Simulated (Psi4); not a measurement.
**CH4O (methanol): HF/def2-TZVP**

We compute a single-point energy of CH4O (methanol). 

Program for the calculation: Psi4 1.11.

5 further runs of the same task are left out: 2 that didn't finish, 3 set aside as unsound or not needed.

**Experimental background.**

NIST CCCBDB quotes, for the gas: dipole moment 1.7 D.

The results are compared with them further down.

## (1) The molecule

CH4O has 6 atoms, charge 0, and is taken as a singlet. As SMILES, `CO`. Geometry: relaxed at PBE0-D4/def2-TZVP.

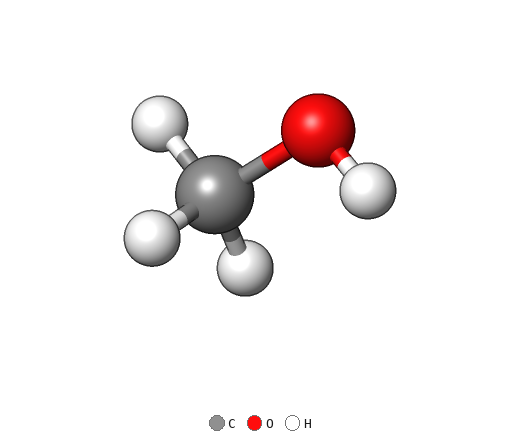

Viewed from a chosen angle; carbon grey, oxygen red, hydrogen white.

## (2) A single-point energy at HF/def2-TZVP

File input.inp:

```
memory 1600 mb

molecule {
  0 1
  C     -0.16705179    -0.39192920    -0.52099749
  O     -0.31180481     0.59809832     1.94660688
  H     -1.63404618    -1.83001078    -0.68200216
  H      1.66069132    -1.29181678    -0.90555676
  H     -0.51532831     1.04766416    -1.97174024
  H      0.96772875     1.86799427     2.13368977
  units bohr
  symmetry c1
}

set globals {
  reference     rhf
  puream        true
  e_convergence 1e-09
  d_convergence 1e-08
  scf_type      pk
}

E, wfn = energy('hf/def2-TZVP', return_wfn=True)
oeprop(wfn, 'QUADRUPOLE', 'DIPOLE', 'LOWDIN_CHARGES')
print_variables()
```

Run with:

```sh
$ psi4 input.inp input.out -n 1
```

input.out:

```text
[...]
  Running in c1 symmetry.
[...]
  Nuclear repulsion =   40.458002640286594
[...]
  Multiplicity = 1
[...]
  Nalpha       = 9
  Nbeta        = 9
[...]
    Number of basis functions: 86
[...]
   @RHF iter   1:  -115.01380717089692   -5.82943e-01   4.72172e-03 DIIS/ADIIS
[...]
   @RHF iter  11:  -115.09238475678056   -1.93268e-12   2.86958e-09 DIIS
[...]
    Orbital Energies [Eh]
    ---------------------
    Doubly Occupied:
       1A    -20.554388     2A    -11.269673     3A     -1.359477
       4A     -0.923529     5A     -0.692342     6A     -0.620024
       7A     -0.595085     8A     -0.501096     9A     -0.449529
[...]
  @RHF Final Energy:  -115.09238475678056
   => Energetics <=
    Nuclear Repulsion Energy =             40.4580026402865940
    One-Electron Energy =                -237.1704891915567259
    Two-Electron Energy =                  81.6201017944895710
    Total Energy =                       -115.0923847567805609
[...]
 Multipole Moments:
 ------------------------------------------------------------------------------------
     Multipole            Electronic (a.u.)      Nuclear  (a.u.)        Total (a.u.)
 ------------------------------------------------------------------------------------
 L = 1.  Multiply by 2.5417464519 to convert [e a0] to [Debye]
 Dipole X            :         -0.1694724            0.6406786            0.4712063
 Dipole Y            :          0.6018226           -0.3895885            0.2122341
 Dipole Z            :          1.6654466           -2.1569239           -0.4914773
 Magnitude           :                                                    0.7131820
 L = 2.  Multiply by 1.3450342976 to convert [e a0^2] to [Debye ang]
 Quadrupole XX       :        -16.4904045            7.0921657           -9.3982388
 Quadrupole XY       :         -0.2527932            1.3732467            1.1204536
[...]
```

Wall time 2.7 s (1 thread of Intel Xeon 6975P-C (Granite Rapids), shared host); peak memory 0.3 GiB.

## (3) Outcome

At HF/def2-TZVP:

| quantity | value |
| --- | --- |
| total energy | -115.09238 Eh |
| dipole moment | 1.81 D |
| HOMO energy | -12.23 eV |
| LUMO energy | 3.74 eV |
| HOMO–LUMO gap | 15.97 eV |

The measured dipole moment is 1.70 D (NIST CCCBDB); the computed value is 0.11 D (7 %) too high.
